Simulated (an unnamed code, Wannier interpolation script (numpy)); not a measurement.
# Rh: Hall response under strain

Aim: follow the Hall conductivities of Rh as the cell is strained.

Program: the unnamed code. Level of theory: PBE, plane waves, spinors with spin–orbit coupling; Wannier interpolation. Results are calculated unless marked as measured.

The database entry behind the starting cell differs from later determinations by our own check (an axis about 0.2 % short against later determinations), so it need not match the best structure at ambient conditions.

## (1) Set-up

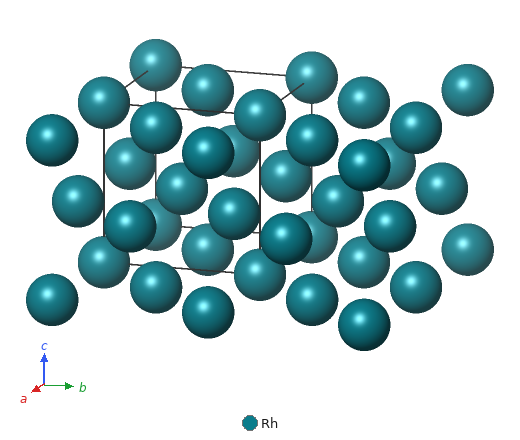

The starting structure, seen from a free direction (rhodium blue). 2×2×1 cells are drawn. This picture shows the conventional cell, with its axes. Some periodic images of atoms are drawn too.

Structure file:

```cif
data_structure
_symmetry_space_group_name_H-M 'P 1'
_symmetry_Int_Tables_number 1
_cell_length_a 2.6840
_cell_length_b 2.6840
_cell_length_c 2.6840
_cell_angle_alpha 60.000
_cell_angle_beta 60.000
_cell_angle_gamma 60.000
_cell_volume 13.67
loop_
_atom_site_label
_atom_site_type_symbol
_atom_site_fract_x
_atom_site_fract_y
_atom_site_fract_z
_atom_site_occupancy
Rh1 Rh 0.00000 0.00000 0.00000 1
```

The cell is taken from the Crystallography Open Database. 

## (2) SCF on spinors, the unnamed code

A spin Hall current needs spin–orbit coupling here, so the states are spinors from the start. The run fixes the density and the energy scale for the windows of the Wannier step. A path through the zone is solved too, as a test for the model.

Input file input.yaml:

```yaml
crystal:
  lattice:
    - [0.0, 1.89785, 1.89785]
    - [1.89785, 0.0, 1.89785]
    - [1.89785, 1.89785, 0.0]
  atoms:
    - { symbol: Rh, position: [0.0, 0.0, 0.0] }
kpoints:
  mp_grid: { grid: [9, 9, 9] }
  band_path:
    path:
      - [0.0, 0.0, 0.0]
      - [0.5, 0.0, 0.5]
      - [0.625, 0.25, 0.625]
      - [0.375, 0.375, 0.75]
      - [0.0, 0.0, 0.0]
      - [0.5, 0.5, 0.5]
    npoints: 15
scf:
  occupations: { method: fermi_dirac, width: 0.05 }
  n_extra_bands: 11
  max_iter: 120
hamiltonian:
  xc: pbe
magnetization:
  noncollinear: true
  spin_orbit: true
output:
  write_bands: true
  eigenvalues: true
checkpoint:
  write: ck
```

On the command line:

```bash
$ dft run input.yaml --threads 2 --pin off --max-ram 5120MiB --backend cpu --events-out ev --progress --plain --runs-dir out
```

Numbers of over 12 decimals in the logs are rounded to 6 here.

Output:

```text
scf.n_extra_bands = 11 over 17 filled bands (N_el = 17.0): the run solves 28 bands
Engine: dft, aarch64-unknown-linux-gnu
Pseudopotentials: kind: paw_fr
Pseudopotential: Rh, paw_fr, valence charge 17, recommended cutoff 420 eV (normal), Rh.paw#standard-fr
Functional definition: PBE
  parameter kappa = 0.804
  parameter beta = 0.066725
  exchange = pbe_x(kappa = kappa, mu = beta*pi^2/3)
[...]
k-point 0: bands = [... 13 lower, 19.3516, 19.6066, 19.6066, 21.5679, 21.5679, 21.5679, 21.5679, 38.3605, ... 7 higher]
  k-point 1: bands = [... 13 lower, 19.5056, 19.7455, 19.7455, 21.4535, 21.4535, 21.5086, 21.5086, 39.0252, ... 7 higher]
  k-point 2: bands = [... 13 lower, 19.6612, 19.9873, 19.9873, 21.5052, 21.5052, 21.6806, 21.6806, 38.4451, ... 7 higher]
  k-point 34: bands = [... 13 lower, 19.0822, 21.4462, 21.4462, 23.3564, 23.3564, 30.2837, 30.2837, 33.2610, ... 7 higher]
[key lines of the parts left out:]
SCF converged after 7 iterations
Magnetization: |M| = 0.0000 μB,  M = (+0.0000, +0.0000, +0.0000) μB
Free energy (F): -6404.692509 eV
Fermi energy:    22.504907 eV
```

Run time: 3.5 s. Hardware: 2 threads of Arm Neoverse V1, shared host; peak memory 0.33 GiB.

Read from the output:

```yaml
fermi_energy: 22.50 eV
```

The run, held to time reversal, converged; its Fermi energy lies at 22.50 eV on this program's zero.

## (3) Wannier functions

The dense sums are done on a tight-binding model made from this coarse mesh. The frozen window covers the Fermi energy, where the model has to be best; the outer window reaches high to give the trial orbitals states to project on.

Trial orbitals: Rh 5s, Rh 5p and Rh 4d (18 spinor functions). The windows are counted from the Fermi energy of the run before: outer to 43.5 eV above it, frozen to 3.0 eV.

input.yaml, the sections that differ from step 2:

```yaml
kpoints:
  mp_grid: { grid: [9, 9, 9] }
checkpoint:
  read: ck
output:
  wannier:
    kmesh: [6, 6, 6]
    projections:
      - { species: Rh, l: s, shell: 5 }
      - { species: Rh, l: p, shell: 5 }
      - { species: Rh, l: d, shell: 4 }
    seedname: w
    disentanglement: { window: [14.4, 66.02], frozen_window: [14.4, 25.5] }
# crystal, scf, hamiltonian, magnetization: as in step 2
```

Output:

```text
Rh: the file doesn't list 5p, so it is added from the neutral free atom; the dataset's partial waves leave at most 1.1e-4 of an orbital's norm unspanned inside its sphere
[...]
Crystal: 1 atoms, lattice volume = 13.671 Å³
Basis set: ecut = 420 eV, 283 PW (Γ)
Bands: 28, of which v1, the nominal top of the filled ones, is band 17 counted from 1 (16 counted from 0)
[...]
k-point 0: bands = [... 13 lower, 19.3516, 19.6066, 19.6066, 21.5680, 21.5680, 21.5680, 21.5680, 38.3605, ... 7 higher]
  k-point 1: bands = [... 13 lower, 19.5056, 19.7455, 19.7455, 21.4535, 21.4535, 21.5086, 21.5086, 39.0252, ... 7 higher]
  k-point 2: bands = [... 13 lower, 19.6612, 19.9873, 19.9873, 21.5052, 21.5052, 21.6806, 21.6806, 38.4451, ... 7 higher]
  k-point 34: bands = [... 13 lower, 19.0822, 21.4462, 21.4462, 23.3564, 23.3564, 30.2837, 30.2837, 33.2610, ... 7 higher]
[key lines of the parts left out:]
SCF converged after 2 iterations
Magnetization: |M| = 0.0000 μB,  M = (+0.0000, +0.0000, +0.0000) μB
Free energy (F): -6404.692509 eV
Fermi energy:    22.504921 eV
```

Elapsed: 9 s, on 2 threads; peak memory 0.55 GiB; 15 s of CPU time.

The run wrote the overlaps, projections and energies for the next step.

## (4) Berry-phase sums

Now the model is summed over the zone. Several meshes show the convergence; the finer ones use the symmetry of the state to skip equivalent points.

A script picks the subspace from the projections, lowers the spread by a short descent, and takes spin and orbital operators from the orthonormalised projections. Pairs of states closer than 0.02 eV are damped in the spin and orbital sums (the key broadening serves the optics alone). Meshes are rounded to multiples of the Wannier mesh, and the results are averaged over the point group, which imposes its zeros and equalities. The tops of the windows are set anew from the energies on the Wannier mesh. The key l_leaves_out drops the listed p shells from the orbital operator. 

Input file berry.in:

```
seed = w
model = projections
fermi_energy = 22.50491
temperature = 300
threads = 2
electrons = 9
meshes = 36 36 36  78 78 78  114 114 114
reduce_mesh = true
outer_window = 14.4 64.74
frozen_window = 14.4 25.50
subspace_iterations = 15
spread_steps = 150
start = atomic
l_leaves_out = 2  # p shells of the metals
broadening = 0.2
bands_file = bands.tsv
path = 0 0 0  0.5 0 0.5  0.625 0.25 0.625  0.375 0.375 0.75  0 0 0  0.5 0.5 0.5
check_window = 1.5
```

On the command line:

```bash
$ python berry.py berry.in
```

Output:

```text
Wannier interpolation of Berry-phase quantities

 bands 46, functions 18, k-points 216 (6 6 6), neighbours 8
 states in the outer window: 32 to 36; frozen: 10 to 12
 subspace: Omega_I = 14.0561 A^2 after 15 iterations; least singular value of the projections 2.89e-02; spread descent 15 steps; share on the trial orbitals 0.9913
 total spread 22.7914 A^2
   n      centre (A)                     spread (A^2)
   1    0.0000    0.0000    0.0000     1.6704
   2    0.0000    0.0000    0.0000     1.6704
   3    0.0000    0.0000    0.0000     2.0680
   4    0.0000    0.0000    0.0000     2.0680
   5    0.0000    0.0000    0.0000     2.0681
   6    0.0000    0.0000    0.0000     2.0681
[...]
sums are averaged over 96 operations of the point group (48 with time reversal)
 Fermi level of the model for 9 electrons at 300 K: 22.5634 eV (+58 meV from the typed one)

 bands on the path within 1.5 eV of the Fermi level: miss against the run's own, r.m.s. 24.1 meV, largest 266 meV (674 levels)
 model ready after 8 s

 anomalous Hall conductivity at the Fermi level (S/cm)
   mesh            T = 0: yz          zx          xy    |  T: yz          zx          xy       seconds   points summed
   36   36   36          0.0         0.0         0.0  |         0.0         0.0         0.0      14.9     46656
   78   78   78          0.0         0.0         0.0  |         0.0         0.0         0.0       6.0     18144
  114  114  114          0.0         0.0         0.0  |         0.0         0.0         0.0      15.4     47520
 mesh 36 36 36: spin Hall z:xy x:yz y:zx     980.4     980.4     980.4; orbital    4018.4    4018.4    4018.4; Nernst   0.000   0.000   0.000
 mesh 78 78 78: spin Hall z:xy x:yz y:zx     992.5     992.5     992.5; orbital    4019.2    4019.2    4019.2; Nernst   0.000   0.000   0.000
 mesh 114 114 114: spin Hall z:xy x:yz y:zx    1008.5    1008.5    1008.5; orbital    4020.4    4020.4    4020.4; Nernst   0.000   0.000   0.000
 largest part removed by the averaging on the shifted mesh 36 36 36 (noise of model and mesh): ahc 0, shc 22, ohc 57

 at the Fermi level, T = 300 K: states below 9.000, density of states 1.273 /eV a cell
[...]
plasma energies xx yy zz (eV):    9.846    9.846    9.846
[...]
spin Hall conductivity ((hbar/e) S/cm); rows current, columns field
   x         0.0        0.0        0.0
             0.0        0.0     1008.5
             0.0    -1008.5        0.0
   y         0.0        0.0    -1008.5
             0.0        0.0        0.0
          1008.5        0.0        0.0
   z         0.0     1008.5        0.0
         -1008.5        0.0        0.0
             0.0        0.0        0.0
 orbital (atom-centred) Hall conductivity ((hbar/e) S/cm); rows current, columns field
   x         0.0        0.0        0.0
             0.0        0.0     4020.4
             0.0    -4020.4        0.0
   y         0.0        0.0    -4020.4
             0.0        0.0        0.0
          4020.4        0.0        0.0
   z         0.0     4020.4        0.0
         -4020.4        0.0        0.0
             0.0        0.0        0.0
[...]
done after 44 s
```

Run time: 44 s. Hardware: 2 threads; peak memory 0.33 GiB; 83 s of CPU time.

Counting electrons on the dense mesh moves the Fermi energy by +58 meV from the typed one; the mesh and smearing of the self-consistent run and the miss of the model all enter. All sums of the script use the moved value.

The model follows the run's bands within 1.5 eV of the Fermi energy to 24 meV r.m.s. and 266 meV at worst, inside the 50 and 400 meV that were set as limits.

On the meshes from coarse to fine the spin Hall component z:xy at 300 K reads 980, 992 and 1008 (hbar/e) S/cm. The last step changes it by about 2 %, in the same direction as the step before and not much less, so it is still drifting.

T = 300 K, mesh [114, 114, 114]. Table of spin Hall conductivity, z:xy = x:yz = y:zx by shift of the Fermi energy, zero at the neutral filling:

```tsv
shift of the Fermi energy (eV)	spin Hall conductivity, z:xy = x:yz = y:zx ((hbar/e) S/cm)
-1.4	-146
-1.2	-175
-1.0	-202
-0.8	20.3
-0.6	173
-0.4	331
-0.2	567
0.0	1009
0.2	1464
0.4	1382
0.6	1231
0.8	810
1.0	474
1.2	300
1.4	243
```

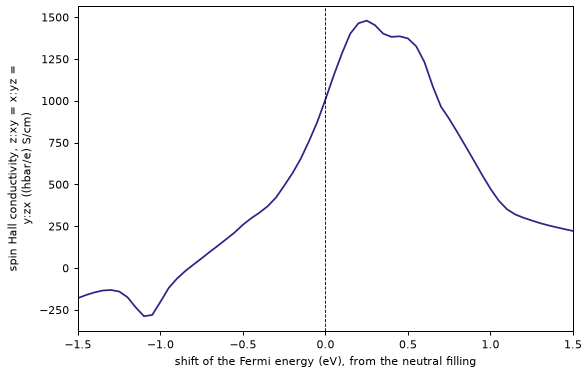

Spin Hall conductivity, z:xy = x:yz = y:zx, plotted against shift of the Fermi energy.

## (5) SCF on spinors, the unnamed code

The cell is changed (axial strain +0.080, counted from the unstrained cell), and the chain is run anew.

The cell differs from the one that the last finished run ended in (a 2.684 → 2.745 Å, b 2.684 → 2.745 Å, c 2.684 → 2.583 Å, α 60.0 → 61.9°, β 60.0 → 61.9°, γ 60.0 → 56.1°).

input.yaml, the sections that differ from step 3:

```yaml
crystal:
  lattice:
    - [0.0, 1.82620701, 2.049678]
    - [1.82620701, 0.0, 2.049678]
    - [1.82620701, 1.82620701, 0.0]
  atoms:
    - { symbol: Rh, position: [0.0, 0.0, 0.0] }
kpoints:
  mp_grid: { grid: [9, 9, 9] }
  band_path:
    path:
      - [0.0, 0.0, 0.0]
      - [0.0, 0.5, 0.5]
      - [0.25, 0.75, 0.5]
      - [0.0, 0.5, 0.0]
      - [0.0, 0.0, 0.0]
      - [0.5, 0.5, 0.0]
    npoints: 15
output:
  write_bands: true
  eigenvalues: true
checkpoint:
  write: ck
# scf, hamiltonian, magnetization: as in step 3
```

On the command line:

```bash
$ dft run input.yaml --threads 2 --pin off --max-ram 5120MiB --backend cpu --events-out ev --progress --plain --runs-dir out
```

Output:

```text
[...]
Crystal: 1 atoms, lattice volume = 13.671 Å³
Basis set: ecut = 420 eV, 275 PW (Γ)
Bands: 28, of which v1, the nominal top of the filled ones, is band 17 counted from 1 (16 counted from 0)
Symmetry: 16 space group operations + 16 with time reversal
[...]
k-points: 75 of 729
Projection manifold: j_resolved (fully-relativistic pseudo-atomic orbitals)
[...]
k-point 0: bands = [... 13 lower, 19.8606, 20.0751, 20.0751, 20.7487, 20.7487, 22.3282, 22.3282, 38.5844, ... 7 higher]
  k-point 1: bands = [... 13 lower, 19.7503, 20.1781, 20.1781, 20.7814, 20.7814, 22.1550, 22.1550, 39.2208, ... 7 higher]
  k-point 2: bands = [... 13 lower, 19.3930, 20.4728, 20.4728, 21.2711, 21.2711, 21.9600, 21.9600, 38.5672, ... 7 higher]
  k-point 74: bands = [... 13 lower, 21.8404, 22.9250, 22.9250, 23.4323, 23.4323, 26.2401, 26.2401, 32.7539, ... 7 higher]
[key lines of the parts left out:]
SCF converged after 7 iterations
Magnetization: |M| = 0.0000 μB,  M = (+0.0000, +0.0000, +0.0000) μB
Free energy (F): -6404.586491 eV
Fermi energy:    22.529435 eV
```

Wall time 4.9 s (2 threads); peak memory 0.34 GiB.

This step gave:

| Property | Result |
| --- | --- |
| Fermi energy | 22.53 eV |

The run, held to time reversal, converged; its Fermi energy lies at 22.53 eV on this program's zero.

## (6) The Wannier set

The Wannier step is made anew for this run.

Trial orbitals: Rh 5s, Rh 5p and Rh 4d (18 spinor functions). The windows are counted from the Fermi energy of the run before: outer to 43.5 eV above it, frozen to 3.0 eV.

input.yaml, the sections that differ from step 5:

```yaml
kpoints:
  mp_grid: { grid: [9, 9, 9] }
checkpoint:
  read: ck
output:
  wannier:
    kmesh: [6, 6, 6]
    projections:
      - { species: Rh, l: s, shell: 5 }
      - { species: Rh, l: p, shell: 5 }
      - { species: Rh, l: d, shell: 4 }
    seedname: w
    disentanglement:
      window: [14.41, 66.04]
      frozen_window: [14.41, 25.53]
      conv_tol: 1.0e-07
      mix: 0.5
    minimise: true
    conv_tol: 1.0e-05
    max_iter: 1500
    write_tb: true
# crystal, scf, hamiltonian, magnetization: as in step 5
```

Output:

```text
[...]
Crystal: 1 atoms, lattice volume = 13.671 Å³
Basis set: ecut = 420 eV, 275 PW (Γ)
Bands: 28, of which v1, the nominal top of the filled ones, is band 17 counted from 1 (16 counted from 0)
Symmetry: 16 space group operations + 16 with time reversal
[...]
k-points: 75 of 729
Projection manifold: j_resolved (fully-relativistic pseudo-atomic orbitals)
[...]
WARN: <dir> 1090 periodic images of 1020 elements of H(R) lie 4.88e-4 to 1.95e-3 Å beyond their element's nearest image, near the 9.77e-4 Å window within which an element is shared among its images; whether they share it moves the interpolated H(k) by 2.0e-2 eV (Frobenius norm, root mean square over the Brillouin zone); at the model's own mesh points H(k) does not change
[key lines of the parts left out:]
SCF converged after 2 iterations
Magnetization: |M| = 0.0000 μB,  M = (+0.0000, +0.0000, +0.0000) μB
Free energy (F): -6404.586491 eV
Fermi energy:    22.529448 eV
```

The job ended after 22 s (2 threads; peak memory 0.58 GiB; 40 s of CPU time).

This step gave:

| Quantity | Value |
| --- | --- |
| gauge-invariant spread | 13.74 Å² |
| total spread | 17.40 Å² |
| line searches of the spread | 47 |
| subspace iterations | 136 |
| mean miss of frozen states between mesh points | 0.005139 eV |

## (7) Interpolation on dense meshes

The script again builds its own model from the overlaps and sums it.

Input file berry.in:

```
seed = w
model = projections
fermi_energy = 22.52943
temperature = 300
threads = 2
electrons = 9
meshes = 30 30 30  66 66 66  96 96 96
reduce_mesh = true
outer_window = 14.41 62.79
frozen_window = 14.41 25.53
subspace_iterations = 15
spread_steps = 150
start = atomic
l_leaves_out = 2  # p shells of the metals
broadening = 0.05
bands_file = bands.tsv
path = 0 0 0  0 0.5 0.5  0.25 0.75 0.5  0 0.5 0  0 0 0  0.5 0.5 0
check_window = 1.5
```

On the command line:

```bash
$ python berry.py berry.in
```

Output:

```text
Wannier interpolation of Berry-phase quantities

 bands 44, functions 18, k-points 216 (6 6 6), neighbours 10
 states in the outer window: 30 to 34; frozen: 10 to 12
 subspace: Omega_I = 14.4621 A^2 after 15 iterations; least singular value of the projections 2.96e-02; spread descent 16 steps; share on the trial orbitals 0.9918
 total spread 23.5592 A^2
   n      centre (A)                     spread (A^2)
   1    0.0000    0.0000    0.0000     1.7461
   2    0.0000    0.0000    0.0000     1.7461
   3    0.0000    0.0000    0.0000     2.1325
   4    0.0000    0.0000    0.0000     2.1325
   5    0.0000    0.0000    0.0000     2.1978
   6    0.0000    0.0000    0.0000     2.1978
[...]
sums are averaged over 32 operations of the point group (16 with time reversal)
 Fermi level of the model for 9 electrons at 300 K: 22.5711 eV (+42 meV from the typed one)

 bands on the path within 1.5 eV of the Fermi level: miss against the run's own, r.m.s. 16.1 meV, largest 112 meV (588 levels)
 model ready after 9 s

 anomalous Hall conductivity at the Fermi level (S/cm)
   mesh            T = 0: yz          zx          xy    |  T: yz          zx          xy       seconds   points summed
   30   30   30          0.0         0.0         0.0  |         0.0         0.0         0.0       8.2     27000
   66   66   66          0.0         0.0         0.0  |         0.0         0.0         0.0       8.5     27216
   96   96   96          0.0         0.0         0.0  |         0.0         0.0         0.0      23.1     75384
 mesh 30 30 30: spin Hall z:xy x:yz y:zx     779.6    1037.4     964.4; orbital    2305.7    3377.7    4808.0; Nernst   0.000   0.000   0.000
 mesh 66 66 66: spin Hall z:xy x:yz y:zx     834.1    1078.6     999.5; orbital    2338.6    3359.0    4794.6; Nernst   0.000   0.000   0.000
 mesh 96 96 96: spin Hall z:xy x:yz y:zx     812.5    1073.4     995.2; orbital    2304.1    3365.0    4824.2; Nernst   0.000   0.000   0.000
 largest part removed by the averaging on the shifted mesh 30 30 30 (noise of model and mesh): ahc 0, shc 126, ohc 126

 at the Fermi level, T = 300 K: states below 9.000, density of states 1.390 /eV a cell
[...]
plasma energies xx yy zz (eV):    9.468    9.468    9.833
[...]
spin Hall conductivity ((hbar/e) S/cm); rows current, columns field
   x         0.0        0.0        0.0
             0.0        0.0     1073.4
             0.0     -995.2        0.0
   y         0.0        0.0    -1073.4
             0.0        0.0        0.0
           995.2        0.0        0.0
   z         0.0      812.5        0.0
          -812.5        0.0        0.0
             0.0        0.0        0.0
 orbital (atom-centred) Hall conductivity ((hbar/e) S/cm); rows current, columns field
   x         0.0        0.0        0.0
             0.0        0.0     3365.0
             0.0    -4824.2        0.0
   y         0.0        0.0    -3365.0
             0.0        0.0        0.0
          4824.2        0.0        0.0
   z         0.0     2304.1        0.0
         -2304.1        0.0        0.0
             0.0        0.0        0.0
[...]
done after 49 s
```

Elapsed: 50 s, on 2 threads; peak memory 0.36 GiB.

Counting electrons on the dense mesh moves the Fermi energy by +42 meV from the typed one; the mesh and smearing of the self-consistent run and the miss of the model all enter. All sums of the script use the moved value.

The model follows the run's bands within 1.5 eV of the Fermi energy to 16 meV r.m.s. and 112 meV at worst, inside the 50 and 400 meV that were set as limits.

On the meshes from coarse to fine the spin Hall component z:xy at 300 K reads 780, 834 and 812 (hbar/e) S/cm. The last step changes it by about 3 %, so at the Fermi energy the sum has settled for this model.

(Continued in part 2 of 2.)

[Logs and program files are shortened in this print: banners, set-up blocks, solver, clock and traceback lines can be left out without a mark of their own.]

[Logs are printed without paths, hosts, clocks, repeated set-up lines and the standing remarks that a program may print on its own settings, such as how far it seeks lower states.]

[Hosts, paths, dates, database ids (printed as entryN), source tags and the programs' standing remarks are cut or masked in the printed files.]

[Where a cell is said to come from a database of computed structures, the database is the Materials Project.]

[Lattice constants of own cells that a recipe calls measured were typed without a cited source.]
